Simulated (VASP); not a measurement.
# Neighbours in LaN, shell by shell

LaN (space group P6₃mc, No. 186), with a = 4.155 Å and c = 5.846 Å. Cell and atoms were relaxed with r²SCAN in VASP.

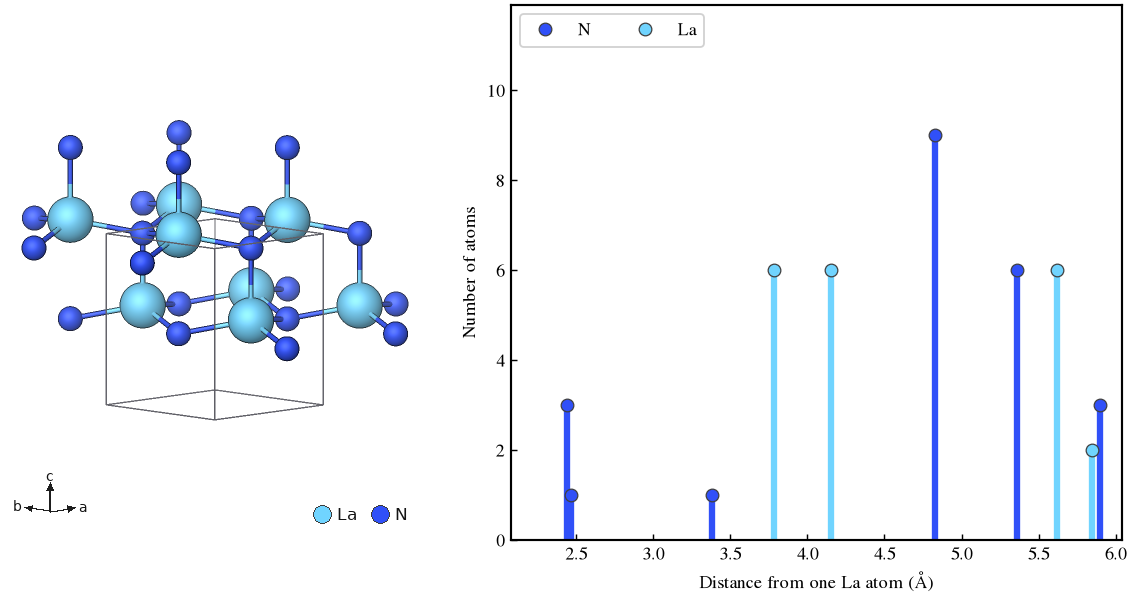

Counting outward from one La, the atoms come in shells: 3 N at 2.44 Å, 1 N at 2.46 Å, 1 N at 3.38 Å and 6 La at 3.78 Å. These are the distances at which a pair distribution function of the crystal peaks. The nearest other La atoms lie 3.78 Å away, 1.55 times as far as the first shell.

```
distance (Å)  element  atoms
       2.442        N      3
       2.463        N      1
       3.384        N      1
       3.781       La      6
       4.155       La      6
       4.826        N      9
       5.358        N      6
       5.618       La      6
       5.846       La      2
       5.896        N      3
```

This is not the usual form of LaN, which has the space group Fm3̄m.

Measured cost: 3 min on 4 MPI ranks of Intel Xeon 6975P-C (Granite Rapids), shared host (VASP, cell relaxation, r2SCAN, LaN, 4 atoms, k-mesh 6×6×4, cutoff 520 eV).
